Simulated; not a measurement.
# The band structure of BN

Qingsongite (BN) in the cubic space group F4̄3m, with a = 3.606 Å. The bands below were computed with PBE (a plane-wave cutoff of 420 eV and 10 × 10 × 10 k-points). Dots are the computed points. Zero is the top of the valence band.

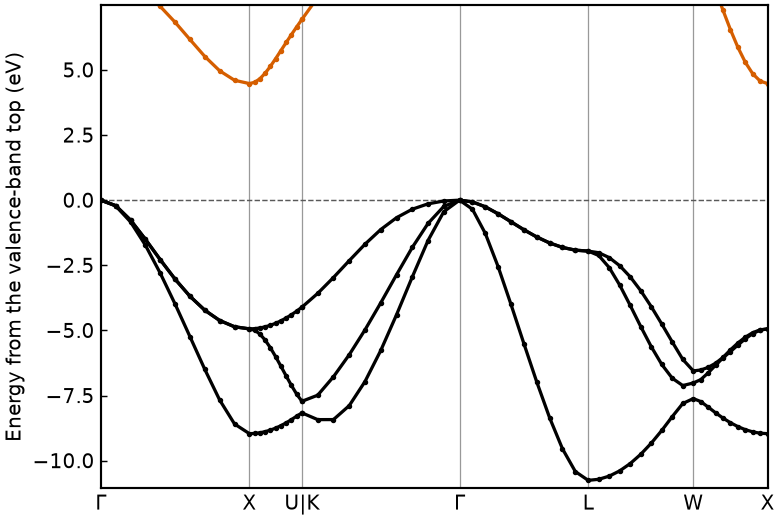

Along this path the valence-band top lies at Γ and the conduction-band bottom at X. The gap between them is 4.47 eV and indirect; the smallest vertical gap is 8.86 eV, at Γ. The uppermost set of filled bands, three in number, spans 10.8 eV on these lines. PBE as a rule gives too small a gap, so the measured one is probably larger.

Run time: 9.9 s on 1 × NVIDIA H100 80GB HBM3 (shared by up to 6 runs) with 3 threads of AMD EPYC 7R13 (Zen 3), shared host (SCF and bands, PBE, BN, 2 atoms, k-mesh 10×10×10, cutoff 420 eV).
